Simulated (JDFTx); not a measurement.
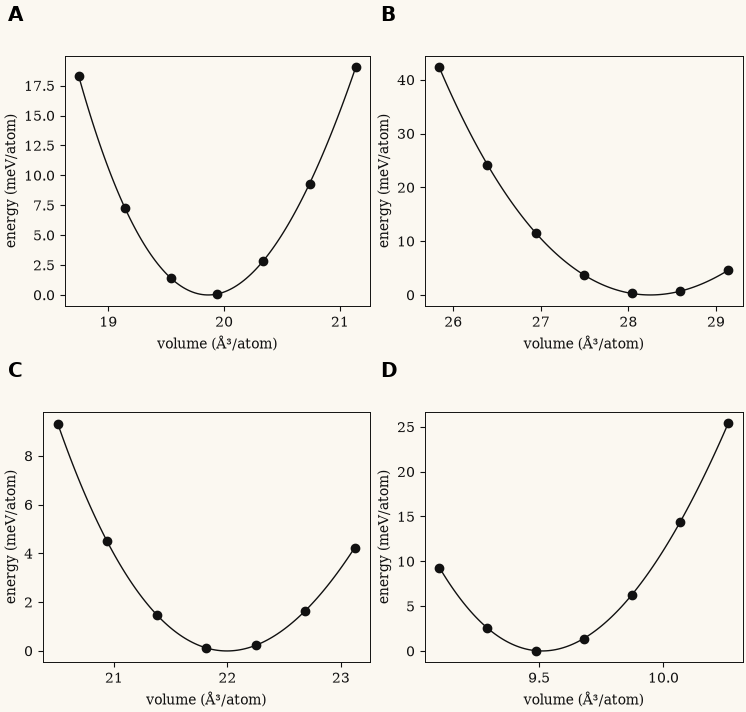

Each panel shows the energy against volume for one of these solids: InAs, F-43m (No. 216); MgB₂, P6/mmm (No. 191); NaCl, Fm-3m (No. 225); PbO, P4/nmm (No. 129).

Method: plane-wave DFT, no spin polarisation; energies at scaled volumes of the given cell, shape and fractions fixed, counted from the fit's minimum, third-order Birch-Murnaghan fit (JDFTx 1.7.0 (patched build)). Level: PBEsol.

**Match the panels to the solids.**

A is PbO (energy from 0.08 meV/atom to 19.03 meV/atom, V0 19.86 Å³/atom, B0 83.7 GPa); B is InAs (energy from 0.28 meV/atom to 42.30 meV/atom, V0 28.25 Å³/atom, B0 55.8 GPa); C is NaCl (energy from 0.13 meV/atom to 9.32 meV/atom, V0 22 Å³/atom, B0 25.9 GPa); D is MgB₂ (energy from 0.03 meV/atom to 25.39 meV/atom, V0 9.512 Å³/atom, B0 155 GPa).

For MgB₂, limits of the calculation: shape and atomic fractions are frozen while scaling, which makes layered, chain and framework solids too stiff.

For PbO, limits of the calculation: spin-orbit coupling left out, heavy elements; shape and atomic fractions are frozen while scaling, which makes layered, chain and framework solids too stiff.
